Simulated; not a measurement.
Molecular dynamics, with input and output: BSiNH₅F₃ (part 1 of 2)

The run: molecular dynamics of BSiNH₅F₃. Method and program: RKS revPBE-d4/def2-SVP.

The geometry comes from this level: PBE0-D4/def2-TZVP. Figures and captions count atoms from 1; the log counts them from 0 in places.

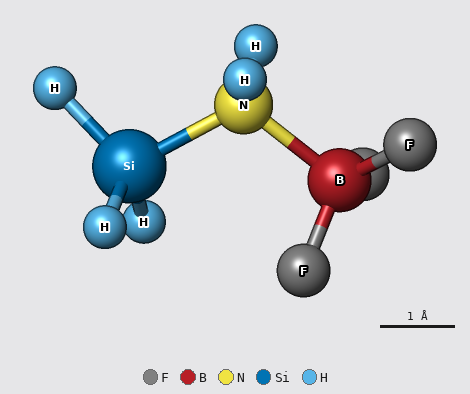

*The starting structure (ball-and-stick view, seen at a tilt).*

Bond lengths as drawn: B–F 1.37 to 1.38 Å, B–N 1.68 Å, H–N 1.02 Å, H–Si 1.47 to 1.48 Å and N–Si 1.81 Å.

Summary

- outcome: finished
- mean temperature over the second half: 312 K
- trajectory: 50 steps, 100 fs
- ensemble: nvt_nose_hoover
- temperature in the input: 500 K
- time step: 2 fs
- potential energy (last step): −18266.5402 eV
- mean-field energy (last step): −18265.8184 eV
- dispersion energy (last step): −0.7217 eV
- SCF solution under orbital rotations (last step): stable
- largest force (length of the vector) (last step): 1.670 eV/Å
- dipole moment (last step): 5.54 D
- hardware: 4 threads of Arm Neoverse V1, 23 GiB of memory available, shared host
- wall time: 61 s (CPU time 3.8 min)
- peak memory: 0.47 GiB

Notes

So short a trajectory is not equilibrated. The mean temperature stays far from the 500 K of the thermostat over the second half: the run isn't equilibrated.

Input
```yaml
crystal:
  periodic: [false, false, false]
  atoms:
    - {symbol: F, position_ang: [-1.587373, -1.500868, 0.055003]}
    - {symbol: B, position_ang: [-0.221757, -1.445079, -0.019553]}
    - {symbol: F, position_ang: [0.392666, -1.381104, 1.212221]}
    - {symbol: F, position_ang: [0.333096, -2.365582, -0.863177]}
    - {symbol: N, position_ang: [0.099678, 0.046373, -0.711436]}
    - {symbol: Si, position_ang: [0.159359, 1.356711, 0.535825]}
    - {symbol: H, position_ang: [-0.619106, 0.208456, -1.412318]}
    - {symbol: H, position_ang: [0.982064, -0.036738, -1.210853]}
    - {symbol: H, position_ang: [1.466582, 1.249273, 1.208755]}
    - {symbol: H, position_ang: [0.059517, 2.642234, -0.199499]}
    - {symbol: H, position_ang: [-0.999326, 1.169222, 1.425433]}
basis:
  gaussian: {orbitals: def2-SVP}
hamiltonian: {xc: {name: revPBE}, dispersion: d4}
md: {timestep: 2 fs, n_steps: 50, ensemble: nvt_nose_hoover, temperature: 500, initial_velocities: maxwell_boltzmann, seed: 38}
```

Launch command:
```bash
dft run in.yaml --threads 4 --pin off --events-out ev --progress --plain --max-ram 10444MiB
```

Log
```
Functional definition: revPBE
  name "revPBE"
  cite "Zhang & Yang, Phys. Rev. Lett. 80, 890 (1998) doi:10.1103/PhysRevLett.80.890"
  cite "Perdew, Burke & Ernzerhof, Phys. Rev. Lett. 77, 3865 (1996) doi:10.1103/PhysRevLett.77.3865"
  parameter kappa = 1.245
  parameter beta = 0.06672455060314922
  exchange = pbe_x(kappa = kappa, mu = beta*pi^2/3)
  correlation = pbe_c(beta = beta)
1256 factors; their error is unknown
mean field evaluation 1: about -18259.0452 eV, gradient 6.4e1 eV
mean field evaluation 2: about -18247.6997 eV, gradient 1.0e2 eV
mean field evaluation 4: about -18266.1140 eV, gradient 4.0e0 eV
mean field evaluation 8: about -18266.1426 eV, gradient 4.0e-2 eV
mean field evaluation 16: about -18266.0629 eV, gradient 5.9e-5 eV
mean field -18266.06293616 eV, -671.2654317218 hartree, gradient 5.9e-5 eV, S^2 0.000000; 0 other end points of the search recorded, 0 dependent functions left out
the calculation of the forces begins
reference -18266.06297989 eV, -671.2654333288 hartree; 29, 29 occupied and 84, 84 virtual orbitals, 1256 factors
md step     0: t =     0.00 fs  T =   500.0 K  F+E_penalty+E_count = -18266.78685015 eV  E_kin = 0.581670 eV  conserved = -18266.20518016 eV  (26 SCF iters)
these checks for a lower state are left out or cut short: starts, cluster_reference, orbital_swaps, neighbouring_geometries, increment
1256 factors; their error is unknown
mean field -18265.88163621 eV, -671.2587690714 hartree, gradient 2.2e-5 eV, S^2 0.000000; 0 other end points of the search recorded, 0 dependent functions left out
the calculation of the forces begins
reference -18265.88167965 eV, -671.2587706679 hartree; 29, 29 occupied and 84, 84 virtual orbitals, 1256 factors
md step     1: t =     2.00 fs  T =   373.2 K  F+E_penalty+E_count = -18266.60686176 eV  E_kin = 0.434149 eV  conserved = -18266.17272329 eV  (27 SCF iters, 7 dispersion substeps)
[... from here on the SCF iterations and repeated set-up lines of each step are left out, up to the last step ...]
md step     2: t =     4.00 fs  T =   297.1 K  F+E_penalty+E_count = -18266.51858673 eV  E_kin = 0.345580 eV  conserved = -18266.17309946 eV  (29 SCF iters, 7 dispersion substeps)
md step     3: t =     6.00 fs  T =   311.9 K  F+E_penalty+E_count = -18266.54984045 eV  E_kin = 0.362832 eV  conserved = -18266.18728872 eV  (28 SCF iters, 7 dispersion substeps)
md step     4: t =     8.00 fs  T =   262.0 K  F+E_penalty+E_count = -18266.48625956 eV  E_kin = 0.304827 eV  conserved = -18266.18199049 eV  (30 SCF iters, 7 dispersion substeps)
md step     5: t =    10.00 fs  T =   195.1 K  F+E_penalty+E_count = -18266.39182207 eV  E_kin = 0.226985 eV  conserved = -18266.16571630 eV  (30 SCF iters, 7 dispersion substeps)
md step     6: t =    12.00 fs  T =   235.1 K  F+E_penalty+E_count = -18266.45270661 eV  E_kin = 0.273539 eV  conserved = -18266.18047389 eV  (29 SCF iters, 7 dispersion substeps)
md step     7: t =    14.00 fs  T =   282.2 K  F+E_penalty+E_count = -18266.51305030 eV  E_kin = 0.328335 eV  conserved = -18266.18666239 eV  (30 SCF iters, 7 dispersion substeps)
md step     8: t =    16.00 fs  T =   239.0 K  F+E_penalty+E_count = -18266.46106076 eV  E_kin = 0.278095 eV  conserved = -18266.18566748 eV  (29 SCF iters, 7 dispersion substeps)
md step     9: t =    18.00 fs  T =   191.1 K  F+E_penalty+E_count = -18266.37779082 eV  E_kin = 0.222351 eV  conserved = -18266.15886934 eV  (28 SCF iters, 7 dispersion substeps)
md step    10: t =    20.00 fs  T =   326.6 K  F+E_penalty+E_count = -18266.56801876 eV  E_kin = 0.379960 eV  conserved = -18266.19251684 eV  (30 SCF iters, 7 dispersion substeps)
md step    11: t =    22.00 fs  T =   371.3 K  F+E_penalty+E_count = -18266.62280529 eV  E_kin = 0.431965 eV  conserved = -18266.19680085 eV  (29 SCF iters, 7 dispersion substeps)
md step    12: t =    24.00 fs  T =   230.8 K  F+E_penalty+E_count = -18266.42973716 eV  E_kin = 0.268519 eV  conserved = -18266.16855855 eV  (31 SCF iters, 7 dispersion substeps)
md step    13: t =    26.00 fs  T =   166.8 K  F+E_penalty+E_count = -18266.35803266 eV  E_kin = 0.194014 eV  conserved = -18266.17237106 eV  (30 SCF iters, 7 dispersion substeps)
md step    14: t =    28.00 fs  T =   208.2 K  F+E_penalty+E_count = -18266.40210312 eV  E_kin = 0.242212 eV  conserved = -18266.16932038 eV  (29 SCF iters, 7 dispersion substeps)
md step    15: t =    30.00 fs  T =   304.5 K  F+E_penalty+E_count = -18266.54054284 eV  E_kin = 0.354289 eV  conserved = -18266.19730141 eV  (30 SCF iters, 7 dispersion substeps)
md step    16: t =    32.00 fs  T =   267.7 K  F+E_penalty+E_count = -18266.47525363 eV  E_kin = 0.311428 eV  conserved = -18266.17679387 eV  (28 SCF iters, 7 dispersion substeps)
md step    17: t =    34.00 fs  T =   279.6 K  F+E_penalty+E_count = -18266.47808194 eV  E_kin = 0.325317 eV  conserved = -18266.16769853 eV  (28 SCF iters, 7 dispersion substeps)
md step    18: t =    36.00 fs  T =   384.4 K  F+E_penalty+E_count = -18266.63032827 eV  E_kin = 0.447197 eV  conserved = -18266.20059518 eV  (28 SCF iters, 7 dispersion substeps)
md step    19: t =    38.00 fs  T =   348.1 K  F+E_penalty+E_count = -18266.55844827 eV  E_kin = 0.404986 eV  conserved = -18266.17381971 eV  (28 SCF iters, 7 dispersion substeps)
md step    20: t =    40.00 fs  T =   308.4 K  F+E_penalty+E_count = -18266.51049455 eV  E_kin = 0.358792 eV  conserved = -18266.17476022 eV  (28 SCF iters, 7 dispersion substeps)
md step    21: t =    42.00 fs  T =   327.9 K  F+E_penalty+E_count = -18266.52668377 eV  E_kin = 0.381496 eV  conserved = -18266.17099090 eV  (29 SCF iters, 7 dispersion substeps)
md step    22: t =    44.00 fs  T =   392.8 K  F+E_penalty+E_count = -18266.62130816 eV  E_kin = 0.457003 eV  conserved = -18266.19335051 eV  (28 SCF iters, 7 dispersion substeps)
md step    23: t =    46.00 fs  T =   307.3 K  F+E_penalty+E_count = -18266.50988749 eV  E_kin = 0.357514 eV  conserved = -18266.18466395 eV  (28 SCF iters, 7 dispersion substeps)
md step    24: t =    48.00 fs  T =   156.2 K  F+E_penalty+E_count = -18266.31253761 eV  E_kin = 0.181748 eV  conserved = -18266.16532222 eV  (28 SCF iters, 7 dispersion substeps)
md step    25: t =    50.00 fs  T =   169.1 K  F+E_penalty+E_count = -18266.33395088 eV  E_kin = 0.196704 eV  conserved = -18266.17346798 eV  (29 SCF iters, 7 dispersion substeps)
md step    26: t =    52.00 fs  T =   266.6 K  F+E_penalty+E_count = -18266.45849650 eV  E_kin = 0.310166 eV  conserved = -18266.18696132 eV  (29 SCF iters, 7 dispersion substeps)
md step    27: t =    54.00 fs  T =   276.1 K  F+E_penalty+E_count = -18266.46071318 eV  E_kin = 0.321162 eV  conserved = -18266.18131820 eV  (30 SCF iters, 7 dispersion substeps)
md step    28: t =    56.00 fs  T =   249.2 K  F+E_penalty+E_count = -18266.41365662 eV  E_kin = 0.289879 eV  conserved = -18266.16870826 eV  (29 SCF iters, 7 dispersion substeps)
md step    29: t =    58.00 fs  T =   273.7 K  F+E_penalty+E_count = -18266.44920073 eV  E_kin = 0.318457 eV  conserved = -18266.17896197 eV  (30 SCF iters, 7 dispersion substeps)
md step    30: t =    60.00 fs  T =   306.4 K  F+E_penalty+E_count = -18266.47716853 eV  E_kin = 0.356494 eV  conserved = -18266.17268216 eV  (29 SCF iters, 7 dispersion substeps)
md step    31: t =    62.00 fs  T =   345.9 K  F+E_penalty+E_count = -18266.53604359 eV  E_kin = 0.402362 eV  conserved = -18266.19008531 eV  (29 SCF iters, 7 dispersion substeps)
md step    32: t =    64.00 fs  T =   324.5 K  F+E_penalty+E_count = -18266.48005881 eV  E_kin = 0.377493 eV  conserved = -18266.16360705 eV  (28 SCF iters, 7 dispersion substeps)
md step    33: t =    66.00 fs  T =   375.5 K  F+E_penalty+E_count = -18266.56296611 eV  E_kin = 0.436865 eV  conserved = -18266.19211282 eV  (28 SCF iters, 7 dispersion substeps)
md step    34: t =    68.00 fs  T =   332.8 K  F+E_penalty+E_count = -18266.49776896 eV  E_kin = 0.387173 eV  conserved = -18266.18174105 eV  (29 SCF iters, 7 dispersion substeps)
md step    35: t =    70.00 fs  T =   217.0 K  F+E_penalty+E_count = -18266.34171603 eV  E_kin = 0.252485 eV  conserved = -18266.16445802 eV  (29 SCF iters, 7 dispersion substeps)
md step    36: t =    72.00 fs  T =   198.6 K  F+E_penalty+E_count = -18266.32372284 eV  E_kin = 0.231038 eV  conserved = -18266.17111037 eV  (29 SCF iters, 7 dispersion substeps)
md step    37: t =    74.00 fs  T =   279.8 K  F+E_penalty+E_count = -18266.40747484 eV  E_kin = 0.325551 eV  conserved = -18266.16416767 eV  (28 SCF iters, 7 dispersion substeps)
md step    38: t =    76.00 fs  T =   424.2 K  F+E_penalty+E_count = -18266.60031635 eV  E_kin = 0.493528 eV  conserved = -18266.19478940 eV  (29 SCF iters, 7 dispersion substeps)
md step    39: t =    78.00 fs  T =   392.0 K  F+E_penalty+E_count = -18266.54338774 eV  E_kin = 0.456056 eV  conserved = -18266.18207615 eV  (28 SCF iters, 7 dispersion substeps)
md step    40: t =    80.00 fs  T =   329.2 K  F+E_penalty+E_count = -18266.44381830 eV  E_kin = 0.382944 eV  conserved = -18266.16164177 eV  (28 SCF iters, 7 dispersion substeps)
md step    41: t =    82.00 fs  T =   383.8 K  F+E_penalty+E_count = -18266.52077972 eV  E_kin = 0.446476 eV  conserved = -18266.18111167 eV  (28 SCF iters, 7 dispersion substeps)
md step    42: t =    84.00 fs  T =   420.8 K  F+E_penalty+E_count = -18266.55760385 eV  E_kin = 0.489577 eV  conserved = -18266.18171526 eV  (28 SCF iters, 7 dispersion substeps)
md step    43: t =    86.00 fs  T =   372.7 K  F+E_penalty+E_count = -18266.49063295 eV  E_kin = 0.433546 eV  conserved = -18266.17759577 eV  (29 SCF iters, 7 dispersion substeps)
md step    44: t =    88.00 fs  T =   285.3 K  F+E_penalty+E_count = -18266.37013071 eV  E_kin = 0.331865 eV  conserved = -18266.16447677 eV  (29 SCF iters, 7 dispersion substeps)
md step    45: t =    90.00 fs  T =   279.9 K  F+E_penalty+E_count = -18266.36993223 eV  E_kin = 0.325628 eV  conserved = -18266.17548316 eV  (30 SCF iters, 7 dispersion substeps)
md step    46: t =    92.00 fs  T =   272.9 K  F+E_penalty+E_count = -18266.35911087 eV  E_kin = 0.317459 eV  conserved = -18266.17776275 eV  (28 SCF iters, 7 dispersion substeps)
md step    47: t =    94.00 fs  T =   211.4 K  F+E_penalty+E_count = -18266.27660949 eV  E_kin = 0.245963 eV  conserved = -18266.17113983 eV  (29 SCF iters, 7 dispersion substeps)
md step    48: t =    96.00 fs  T =   241.9 K  F+E_penalty+E_count = -18266.29433441 eV  E_kin = 0.281404 eV  conserved = -18266.15759721 eV  (29 SCF iters, 7 dispersion substeps)
md step    49: t =    98.00 fs  T =   430.2 K  F+E_penalty+E_count = -18266.54124251 eV  E_kin = 0.500458 eV  conserved = -18266.19170132 eV  (29 SCF iters, 7 dispersion substeps)
these checks for a lower state are left out or cut short: starts, cluster_reference, orbital_swaps, neighbouring_geometries, increment
1256 factors; their error is unknown
mean field -18265.81840121 eV, -671.2564452281 hartree, gradient 8.3e-6 eV, S^2 0.000000; 0 other end points of the search recorded, 0 dependent functions left out
the calculation of the forces begins
reference -18265.81844521 eV, -671.2564468451 hartree; 29, 29 occupied and 84, 84 virtual orbitals, 1256 factors
1256 factors; their error is unknown
mean field evaluation 416: about -18265.8992 eV, gradient 1.4e-1 eV
mean field -18265.81840121 eV, -671.2564452281 hartree, gradient 1.0e-5 eV, S^2 0.000000; 1 other end points of the search recorded, 0 dependent functions left out
the calculation of the forces begins
reference -18265.81844521 eV, -671.2564468451 hartree; 29, 29 occupied and 84, 84 virtual orbitals, 1256 factors
md step    50: t =   100.00 fs  T =   442.3 K  F+E_penalty+E_count = -18266.54012304 eV  E_kin = 0.514566 eV  conserved = -18266.18455287 eV  (28 SCF iters, 7 dispersion substeps)
```

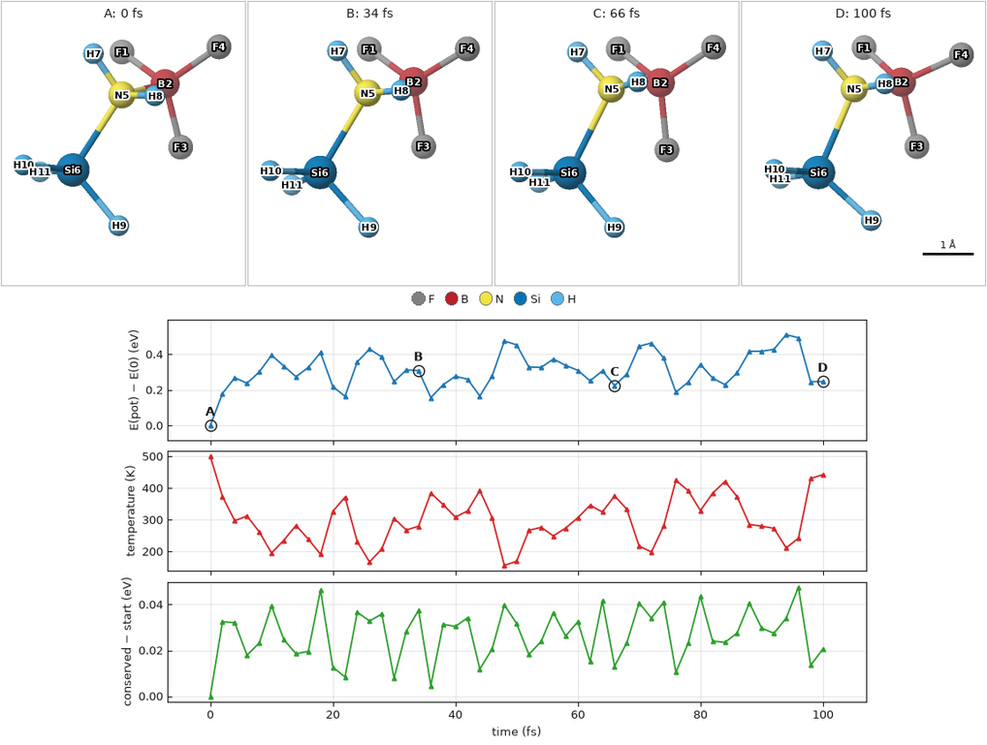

*Frames of the molecular dynamics (ball-and-stick, seen at a tilt) above the curves, on which the letters mark them.*

The trajectory kept here has 51 frames over 100 fs. The temperature starts at 500 K, ranges from 156 to 500 K and averages 312 K over the second half. The potential energy ends 0.247 eV above its first value. The conserved quantity stays within 0.048 eV. After an unweighted best fit of the last frame on the first, the root-mean-square displacement is 0.18 Å, and F4 has moved furthest (0.34 Å).

```
Total energy: -18266.54016705 eV, -671.2829696333 hartree
Atom 0 at    -1.651599    -1.594534     0.024135 Å, force    -0.514917    -0.317978    -0.076167 eV/Å
Atom 1 at    -0.303680    -1.407072    -0.034811 Å, force     1.099179    -0.887989    -0.423500 eV/Å
Atom 2 at     0.327127    -1.330185     1.203080 Å, force    -0.182364     0.753228     0.778165 eV/Å
Atom 3 at     0.482215    -2.293748    -0.792971 Å, force    -0.762557     0.113676    -0.456800 eV/Å
Atom 4 at    -0.106523     0.074123    -0.751044 Å, force     1.109467    -0.022504     0.134846 eV/Å
Atom 5 at     0.275055     1.305635     0.553985 Å, force    -0.225425     1.407855    -0.869071 eV/Å
Atom 6 at    -0.815147     0.334372    -1.423390 Å, force    -1.083037     0.182017    -0.134513 eV/Å
Atom 7 at     0.710860    -0.003407    -1.366454 Å, force     0.467862    -0.228078     0.020965 eV/Å
Atom 8 at     1.646326     1.073724     1.052479 Å, force     0.110825    -0.210412     0.251931 eV/Å
Atom 9 at     0.405734     2.656786    -0.305589 Å, force    -0.360615    -0.965040     0.871216 eV/Å
Atom 10 at    -0.902463     1.252636     1.493379 Å, force     0.341581     0.175224    -0.097074 eV/Å
Dipole moment:     0.107930     1.082052    -0.387490 e Å
```

Trajectory as extended XYZ (Å, eV, eV/Å), 19 of the 51 frames kept, from step=0 to step=50
```
11
Properties=species:S:1:pos:R:3:forces:R:3 step=0 time_fs=0.0 energy=-18266.78685 temperature=500.0
F    -1.5874   -1.5009    0.0550   -0.7087   0.0197   0.0150
B    -0.2218   -1.4451   -0.0196   -0.0762  -0.0645  -0.0106
F     0.3927   -1.3811    1.2122    0.3543   0.0973   0.6730
F     0.3331   -2.3656   -0.8632    0.3368  -0.4440  -0.4869
N     0.0997    0.0464   -0.7114   -0.0305  -0.0691   0.0898
Si    0.1594    1.3567    0.5358    0.0400   0.1808   0.2911
H    -0.6191    0.2085   -1.4123   -0.4115   0.0718  -0.4356
H     0.9821   -0.0367   -1.2109    0.4931  -0.0689  -0.3263
H     1.4666    1.2493    1.2088    0.2942   0.0029   0.1527
H     0.0595    2.6422   -0.1995   -0.0228   0.2988  -0.1563
H    -0.9993    1.1692    1.4254   -0.2686  -0.0248   0.1941
```
